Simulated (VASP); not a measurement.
# KMnF3: cell size against the level of theory, part 2 of 3

How close do the usual functionals, with and without dispersion, come to the cell of KMnF3? The start is a cell from a database of measured crystal structures.

VASP 6.6.1, plane waves and PAW; the level of theory is named at each step.

Still holding for the runs below: The cell holds one magnetic atom, so no antiferromagnetic order fits into it.

So far. Step 2 (Relaxation with PBEsol): It ends with forces that vanish by symmetry and a pressure of -0.02 GPa. The volume lies -0.5 % from that of the database's start, which holds the thermal and zero-point expansion of its experiment. The conventional cell has a = 4.183 Å.

**3. Relaxation with LDA**

This step: LDA, spin-polarised from a ferromagnetic start (one magnetic atom a cell); plane waves and PAW (K_sv, Mn_pv, F) (VASP 6.6.1).

LDA, the lowest rung, knows the local density alone.

File INCAR:

```
SYSTEM = KMnF3
PREC = Accurate
ENCUT = 560
EDIFF = 1E-06
NELM = 100
ISMEAR = -1
SIGMA = 0.05
LREAL = .FALSE.
ALGO = Normal
GGA = CA
NBANDS = 33
ISPIN = 2
MAGMOM = 0 4 0 0 0
LASPH = .TRUE.
LMAXMIX = 4
LORBIT = 11
LWAVE = .FALSE.
LCHARG = .FALSE.
KPAR = 2
IBRION = 2
NSW = 60
ISIF = 3
EDIFFG = -0.01
```

File POSCAR:

```
KMnF3
1.0
    4.1893000000      0.0000000000      0.0000000000
    0.0000000000      4.1893000000      0.0000000000
    0.0000000000      0.0000000000      4.1893000000
K Mn F
1 1 3
Direct
    0.5000000000      0.5000000000      0.5000000000
    0.0000000000      0.0000000000      0.0000000000
    0.5000000000      0.0000000000      0.0000000000
    0.0000000000      0.5000000000      0.0000000000
    0.0000000000      0.0000000000      0.5000000000
```

File KPOINTS:

```
Automatic mesh
0
Gamma
5 5 5
0 0 0
```

Potentials, in the order of the species: K_sv, Mn_pv and F (PBE family, release 64).

On the command line:

```console
$ mpirun -np 2 vasp_std
```

The program printed:

```text
[banner, memory and clock lines left out]
running    2 mpi-ranks, on    1 nodes
 distrk:  each k-point on    1 cores,    2 groups
 distr:  one band on    1 cores,    1 groups

 POSCAR found type information on POSCAR K MnF
 POSCAR found :  3 types and       5 ions
 [... a notice as in an earlier step ...]

 LDA part: xc-table for (Slater(with rela. corr.)+CA(PZ))
 , standard interpolation
 POSCAR, INCAR and KPOINTS ok, starting setup
 FFT: planning ... GRIDC
 FFT: planning ... GRID_SOFT
 FFT: planning ... GRID
 WAVECAR not read
 entering main loop
       N       E                     dE             d eps       ncg     rms          rms(c)
DAV:   1     0.465046719347E+03    0.46505E+03   -0.23714E+04  1320   0.142E+03
DAV:   2     0.371377810639E+01   -0.46133E+03   -0.43689E+03  1431   0.420E+02
DAV:   3    -0.314747530741E+02   -0.35189E+02   -0.34733E+02  1614   0.121E+02
DAV:   4    -0.329292950251E+02   -0.14545E+01   -0.14444E+01  1921   0.176E+01
DAV:   5    -0.329425330636E+02   -0.13238E-01   -0.13224E-01  1689   0.145E+00    0.157E+01
DAV:   6    -0.306223703885E+02    0.23202E+01   -0.12318E+01  1584   0.268E+01    0.147E+01
DAV:   7    -0.305274371760E+02    0.94933E-01   -0.99661E-01  1518   0.873E+00    0.956E+00
DAV:   8    -0.304889704543E+02    0.38467E-01   -0.13702E-01  1576   0.262E+00    0.491E+00
DAV:   9    -0.304679365042E+02    0.21034E-01   -0.27073E-02  1530   0.149E+00    0.643E-01
DAV:  10    -0.304686983489E+02   -0.76184E-03   -0.73190E-03  1762   0.590E-01    0.203E-01
DAV:  11    -0.304688332008E+02   -0.13485E-03   -0.38861E-04  1490   0.139E-01    0.955E-02
DAV:  12    -0.304688474820E+02   -0.14281E-04   -0.52005E-05  1729   0.576E-02    0.357E-02
DAV:  13    -0.304688492827E+02   -0.18007E-05   -0.82221E-06  1583   0.175E-02    0.174E-02
DAV:  14    -0.304688502314E+02   -0.94873E-06   -0.24102E-06  1365   0.104E-02
   1 F= -.30468850E+02 E0= -.30468849E+02  d E =-.304689E+02  mag=     5.0000
 curvature:   0.00 expect dE= 0.000E+00 dE for cont linesearch  0.000E+00
 trial: gam= 0.00000 g(F)=  0.000E+00 g(S)=  0.129E+00 ort = 0.000E+00 (trialstep = 0.100E+01)
 search vector abs. value=  0.129E+00
 bond charge predicted
       N       E                     dE             d eps       ncg     rms          rms(c)
DAV:   1    -0.324522513105E+02   -0.19834E+01   -0.34395E+01  1564   0.482E+01    0.118E+01
DAV:   2    -0.305992581502E+02    0.18530E+01   -0.60273E+00  1426   0.175E+01    0.711E+00
DAV:   3    -0.305716256612E+02    0.27632E-01   -0.28185E-01  1498   0.429E+00    0.271E+00
DAV:   4    -0.305456727717E+02    0.25953E-01   -0.55208E-02  1763   0.115E+00    0.146E+00
DAV:   5    -0.305386145991E+02    0.70582E-02   -0.11514E-02  2121   0.531E-01    0.671E-01
DAV:   6    -0.305382161414E+02    0.39846E-03   -0.16874E-03  1890   0.289E-01    0.286E-01
DAV:   7    -0.305384146186E+02   -0.19848E-03   -0.48932E-04  1905   0.143E-01    0.447E-02
DAV:   8    -0.305384234837E+02   -0.88651E-05   -0.20470E-05  1555   0.315E-02    0.301E-02
DAV:   9    -0.305384278061E+02   -0.43224E-05   -0.43687E-06  1457   0.153E-02    0.113E-02
DAV:  10    -0.305384278727E+02   -0.66598E-07   -0.63670E-07  1062   0.675E-03
   2 F= -.30538428E+02 E0= -.30538414E+02  d E =-.695776E-01  mag=     4.9999
 trial-energy change:   -0.069578  1 .order   -0.067418   -0.129093   -0.005742
 step:   1.0420(harm=  1.0466)  dis= 0.00000  next Energy=   -30.538549 (dE=-0.697E-01)
 bond charge predicted
       N       E                     dE             d eps       ncg     rms          rms(c)
DAV:   1    -0.305418643887E+02   -0.34366E-02   -0.61832E-02  1553   0.208E+00    0.486E-01
DAV:   2    -0.305387395205E+02    0.31249E-02   -0.94896E-03  1464   0.687E-01    0.277E-01
DAV:   3    -0.305386010057E+02    0.13851E-03   -0.60369E-04  1514   0.211E-01    0.114E-01
DAV:   4    -0.305385566538E+02    0.44352E-04   -0.11262E-04  1767   0.489E-02    0.718E-02
DAV:   5    -0.305385465924E+02    0.10061E-04   -0.19514E-05  2097   0.259E-02    0.322E-02
DAV:   6    -0.305385460938E+02    0.49862E-06   -0.23870E-06  1601   0.125E-02
   3 F= -.30538546E+02 E0= -.30538531E+02  d E =-.696959E-01  mag=     4.9999
 curvature:  -0.52 expect dE=-0.493E-06 dE for cont linesearch -0.493E-06
 trial: gam= 0.00000 g(F)=  0.718E-65 g(S)=  0.952E-06 ort =-0.351E-03 (trialstep = 0.101E+01)
 search vector abs. value=  0.952E-06
 reached required accuracy - stopping structural energy minimisation
```

Wall time 23 s (2 MPI ranks of Intel Xeon 6975P-C (Granite Rapids), shared host); peak memory 0.38 GiB; 37 s of CPU time.

From OUTCAR (step 3):

```text
The static configuration has the point symmetry O_h .

 Found     10 irreducible k-points:

   NELECT =      43.0000    total number of electrons

 E-fermi :   3.9861

 spin component 1
 k-point     1 :       0.0000    0.0000    0.0000
  band No.  band energies     occupation
    ...
     20       0.7021      1.00000
     21       0.7021      1.00000
     22       0.7021      1.00000
     23       1.5028      1.00000
     24       1.5028      1.00000
     25       4.4961      0.00004
     26       7.9774      0.00000
     27       7.9774      0.00000
     28      10.5681      0.00000
     29      10.5681      0.00000
    ...

 k-point     2 :       0.2000    0.0000    0.0000
  band No.  band energies     occupation
    ...
     20       0.7108      1.00000
     21       0.9479      1.00000
     22       0.9479      1.00000
     23       1.5053      1.00000
     24       1.9695      1.00000
     25       5.1819      0.00000
     26       8.2834      0.00000
     27       8.2989      0.00000
     28      10.5345      0.00000
     29      10.5345      0.00000
    ...

 k-point     3 :       0.4000    0.0000    0.0000
  band No.  band energies     occupation
    ...
     20       0.7250      1.00000
     21       1.3054      1.00000
     22       1.3054      1.00000
     23       1.5089      1.00000
     24       2.4895      1.00000
     25       6.7897      0.00000
     26       8.2529      0.00000
     27       8.8158      0.00000
     28      10.4750      0.00000
     29      10.4750      0.00000
    ...

 k-point     4 :       0.2000    0.2000    0.0000
  band No.  band energies     occupation
    ...
     20       0.9426      1.00000
     21       0.9644      1.00000
     22       1.1218      1.00000
     23       1.7179      1.00000
     24       2.2924      1.00000
     25       5.7385      0.00000
     26       8.5386      0.00000
     27       8.6577      0.00000
     28      10.3031      0.00000
     29      10.5234      0.00000
    ...

  Total        0.0057355      0.0057355      0.0057355     -0.0000000     -0.0000000      0.0000000
  in kB        0.1332950      0.1332950      0.1332950     -0.0000000     -0.0000000      0.0000000
  external PRESSURE =       0.1332950 kB  Pullay stress =       0.0000000 kB

  energy-cutoff  :      560.00
  volume of cell :       68.94
      direct lattice vectors                 reciprocal lattice vectors
     4.100356418  0.000000000 -0.000000000     0.243881238 -0.000000000  0.000000000
     0.000000000  4.100356418  0.000000000    -0.000000000  0.243881238  0.000000000
    -0.000000000 -0.000000000  4.100356418     0.000000000 -0.000000000  0.243881238

 POSITION                                       TOTAL-FORCE (eV/Angst)
 -----------------------------------------------------------------------------------
      2.05018      2.05018      2.05018         0.000000     -0.000000      0.000000
      0.00000      0.00000      0.00000        -0.000000      0.000000      0.000000
      2.05018      0.00000     -0.00000        -0.000000      0.000000      0.000000
      0.00000      2.05018      0.00000        -0.000000      0.000000      0.000000
     -0.00000     -0.00000      2.05018        -0.000000     -0.000000      0.000000
 -----------------------------------------------------------------------------------
    total drift:                                0.000000      0.000000     -0.000000

  FREE ENERGIE OF THE ION-ELECTRON SYSTEM (eV)
  ---------------------------------------------------
  free  energy   TOTEN  =       -30.5385460938 eV

  energy  without entropy=      -30.5385156803  energy(sigma->0) =      -30.53853089

 total charge
# of ion       s       p       d       tot
------------------------------------------
    1        1.949   5.517   0.023   7.489
    2        0.199   6.200   5.022  11.420
    3        1.721   4.346   0.000   6.067
    4        1.721   4.346   0.000   6.067
    5        1.721   4.346   0.000   6.067
--------------------------------------------------
tot          7.309  24.755   5.046  37.110

 magnetization (x)
# of ion       s       p       d       tot
------------------------------------------
    1       -0.000   0.000   0.001   0.000
    2        0.023   0.023   4.474   4.521
    3        0.008   0.074   0.000   0.081
    4        0.008   0.074   0.000   0.081
    5        0.008   0.074   0.000   0.081
--------------------------------------------------
tot          0.046   0.244   4.475   4.765

[... 8 parts as in an earlier step ...]

[... 9 further parts left out ...]
```

CONTCAR:

```
KMnF3
   1.00000000000000
     4.1003564180031278    0.0000000000000000   -0.0000000000000000
     0.0000000000000000    4.1003564180031278    0.0000000000000000
    -0.0000000000000000   -0.0000000000000000    4.1003564180031278
  K               Mn              F
     1     1     3
Direct
     0.5000000000000000    0.5000000000000000    0.5000000000000000
     0.0000000000000000    0.0000000000000000    0.0000000000000000
     0.5000000000000000    0.0000000000000000    0.0000000000000000
     0.0000000000000000    0.5000000000000000    0.0000000000000000
     0.0000000000000000    0.0000000000000000    0.5000000000000000
```

The valence top and the conduction bottom belong to opposite spins. The PAW data sets were made with PBE, though LDA sets exist; this is a small mismatch.

The steps of the relaxation:

| step | energy less that of the first step (eV) | largest force (eV/Å) | pressure (GPa) | volume (Å³) |
| --- | --- | --- | --- | --- |
| 1 | 0.0000 | 0.0000 | -4.60 | 73.52 |
| 2 | -0.0696 | 0.0000 | -0.22 | 69.12 |
| 3 | -0.0697 | 0.0000 | 0.01 | 68.94 |

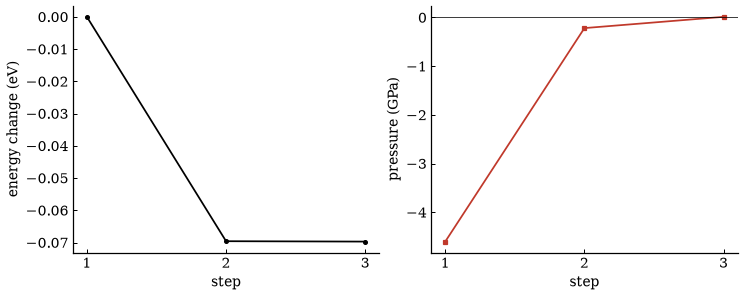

Energy and pressure along the relaxation.

```
conventional cell, symmetrised  before  after  change
                         a (Å)   4.189  4.100  -2.1 %
                         b (Å)   4.189  4.100  -2.1 %
                         c (Å)   4.189  4.100  -2.1 %
              volume (Å³/atom)   14.70  13.79  -6.2 %
```

Final coordinates:

```
K Mn F
1.0
     4.10036    0.00000    0.00000
     0.00000    4.10036    0.00000
     0.00000    0.00000    4.10036
K Mn F
1 1 3
Direct
  0.50000 0.50000 0.50000
  0.00000 0.00000 0.00000
  0.50000 0.00000 0.00000
  0.00000 0.50000 0.00000
  0.00000 0.00000 0.50000
```

This step gave:

- free energy (TOTEN): -30.54 eV
- Fermi energy: 3.986 eV
- pressure: 0.01333 GPa
- moment of the cell, from the last line of the log: 5.000 μB
- least direct gap on the k-mesh, within one spin: 2.993 eV
- SCF cycles over all ionic steps: 30
- gap on the k-mesh: 0.8568 eV

Spin moment in the PAW sphere by atom:

```
atom  spin moment in the PAW sphere (μB)
  K1                                0.00
 Mn2                                4.52
  F3                                0.08
  F4                                0.08
  F5                                0.08
```

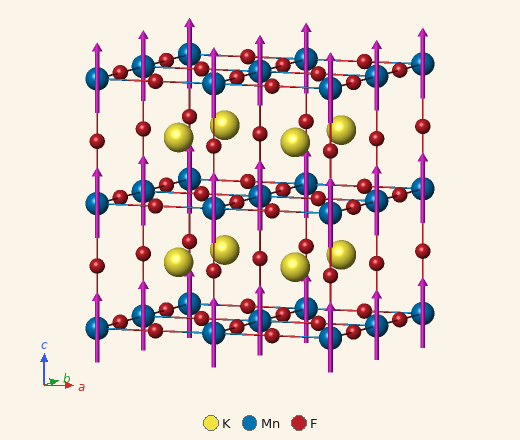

Spin moment in the PAW sphere as arrows, the longest 4.52 μB. Up and down stand for the sign. Arrows give size and sign along the axis of quantisation, drawn up and down the page. 2×2×2 cells are drawn. Some periodic images of atoms are drawn too.

It ends at 13.79 Å³/atom, -6.2 % from the start, with 0.01 GPa left. The conventional cell has a = 4.100 Å.

**4. Relaxation with PBE**

This step: PBE, spin-polarised from a ferromagnetic start (one magnetic atom a cell); plane waves and PAW (K_sv, Mn_pv, F) (VASP 6.6.1).

PBE, the usual starting point, adds the gradient of the density.

Edit INCAR of step 3 so:

```diff
@@ -9,3 +9,3 @@
 ALGO = Normal
-GGA = CA
+GGA = PE
 NBANDS = 33
```

POSCAR is that of step 3.

KPOINTS is that of step 3.

On the command line:

```console
$ mpirun -np 2 vasp_std
```

The program printed:

```text
[banner, memory and clock lines left out]
running    2 mpi-ranks, on    1 nodes
[...]
LDA part: xc-table for (Slater+PW92), standard interpolation
 POSCAR, INCAR and KPOINTS ok, starting setup
[...]
entering main loop
       N       E                     dE             d eps       ncg     rms          rms(c)
DAV:   1     0.472789175984E+03    0.47279E+03   -0.23866E+04  1320   0.143E+03
DAV:   2     0.596692527628E+01   -0.46682E+03   -0.44190E+03  1438   0.424E+02
DAV:   3    -0.294884074832E+02   -0.35455E+02   -0.35043E+02  1621   0.121E+02
DAV:   4    -0.309586780875E+02   -0.14703E+01   -0.14664E+01  1873   0.177E+01
[...]
DAV:  13    -0.283030142457E+02   -0.17205E-04   -0.19354E-05  1585   0.313E-02    0.194E-02
DAV:  14    -0.283030159563E+02   -0.17107E-05   -0.25590E-06  1322   0.117E-02    0.552E-03
DAV:  15    -0.283030164177E+02   -0.46136E-06   -0.42460E-07   964   0.468E-03
   1 F= -.28303016E+02 E0= -.28303016E+02  d E =-.283030E+02  mag=     5.0000
[...]
DAV:   9    -0.283346385144E+02    0.93843E-06   -0.23504E-06  1298   0.124E-02
   2 F= -.28334639E+02 E0= -.28334639E+02  d E =-.316221E-01  mag=     5.0000
 trial-energy change:   -0.031622  1 .order   -0.032170   -0.059314   -0.005025
 step:   1.0992(harm=  1.0926)  dis= 0.00000  next Energy=   -28.334887 (dE=-0.319E-01)
[...]
N       E                     dE             d eps       ncg     rms          rms(c)
DAV:   1    -0.283427758637E+02   -0.81364E-02   -0.15013E-01  1515   0.319E+00    0.761E-01
DAV:   2    -0.283353385611E+02    0.74373E-02   -0.23075E-02  1561   0.103E+00    0.422E-01
DAV:   3    -0.283350135034E+02    0.32506E-03   -0.15932E-03  1552   0.341E-01    0.162E-01
DAV:   4    -0.283349080469E+02    0.10546E-03   -0.29726E-04  1770   0.816E-02    0.105E-01
DAV:   5    -0.283348826336E+02    0.25413E-04   -0.53967E-05  2107   0.459E-02    0.470E-02
DAV:   6    -0.283348801771E+02    0.24565E-05   -0.55194E-06  1954   0.185E-02    0.204E-02
DAV:   7    -0.283348791734E+02    0.10037E-05   -0.18320E-06  1515   0.780E-03    0.364E-03
DAV:   8    -0.283348790809E+02    0.92468E-07   -0.23329E-07   694   0.367E-03
   3 F= -.28334879E+02 E0= -.28334879E+02  d E =-.318627E-01  mag=     5.0000
[...]
reached required accuracy - stopping structural energy minimisation
```

It took 32 s on 2 MPI ranks; peak memory 0.44 GiB.

OUTCAR, selected parts (step 4):

```text
  Total       -0.0019355     -0.0019355     -0.0019355      0.0000000     -0.0000000      0.0000000
  in kB       -0.0403125     -0.0403125     -0.0403125      0.0000000     -0.0000000      0.0000000
  external PRESSURE =      -0.0403125 kB  Pullay stress =       0.0000000 kB

 POSITION                                       TOTAL-FORCE (eV/Angst)
 -----------------------------------------------------------------------------------
      2.12645      2.12645      2.12645         0.000000      0.000000      0.000000
      0.00000      0.00000      0.00000        -0.000000      0.000000      0.000000
      2.12645     -0.00000      0.00000        -0.000000      0.000000      0.000000
      0.00000      2.12645      0.00000        -0.000000      0.000000      0.000000
      0.00000      0.00000      2.12645        -0.000000      0.000000      0.000000
 -----------------------------------------------------------------------------------
    total drift:                                0.000000      0.000000     -0.000000

  FREE ENERGIE OF THE ION-ELECTRON SYSTEM (eV)
  ---------------------------------------------------
  free  energy   TOTEN  =       -28.3348790809 eV

  energy  without entropy=      -28.3348790627  energy(sigma->0) =      -28.33487907

 magnetization (x)
# of ion       s       p       d       tot
------------------------------------------
    1       -0.000   0.000   0.000   0.000
    2        0.027   0.023   4.529   4.579
    3        0.006   0.058   0.000   0.065
    4        0.006   0.058   0.000   0.065
    5        0.006   0.058   0.000   0.065
--------------------------------------------------
tot          0.045   0.199   4.530   4.774

[... 2 parts as in an earlier step ...]

[... 2 further parts left out ...]
[key lines of the parts left out:]
E-fermi :   3.2303
```

Relaxation path:

```csv
step,energy less that of the first step (eV),largest force (eV/Å),pressure (GPa),volume (Å³)
1,0.0000,0.0000,3.12,73.52
2,-0.0316,0.0000,0.25,76.61
3,-0.0319,0.0000,0.00,76.92
```

```
conventional cell, symmetrised  before  after  change
                         a (Å)   4.189  4.253  +1.5 %
                         b (Å)   4.189  4.253  +1.5 %
                         c (Å)   4.189  4.253  +1.5 %
              volume (Å³/atom)   14.70  15.38  +4.6 %
```

The relaxed structure:

```xyz
5
Lattice="4.2529 0.0000 0.0000 0.0000 4.2529 0.0000 0.0000 0.0000 4.2529" Properties=species:S:1:pos:R:3 pbc="T T T"
K     2.1264    2.1264    2.1264
Mn    0.0000    0.0000    0.0000
F     2.1264    0.0000    0.0000
F     0.0000    2.1264    0.0000
F     0.0000    0.0000    2.1264
```

It ends at 15.38 Å³/atom, +4.6 % from the start, with 0.00 GPa left. The conventional cell has a = 4.253 Å.

(Part 2 of 3 ends here.)

[Lines on the potential files, build, host, timing and source positions are cut from VASP's logs without a mark.]

[Logs are printed without paths, hosts, clocks, repeated set-up lines and the standing remarks that a program may print on its own settings, such as how far it seeks lower states.]

[Hosts, paths, dates, database ids (printed as entryN), source tags and the programs' standing remarks are cut or masked in the printed files.]

[A measured line is paired with the nearest computed mode of its activity, which favours agreement.]

[In band tables of VASP the shares of atoms and orbitals are scaled to a sum of 1 inside the atoms' spheres.]
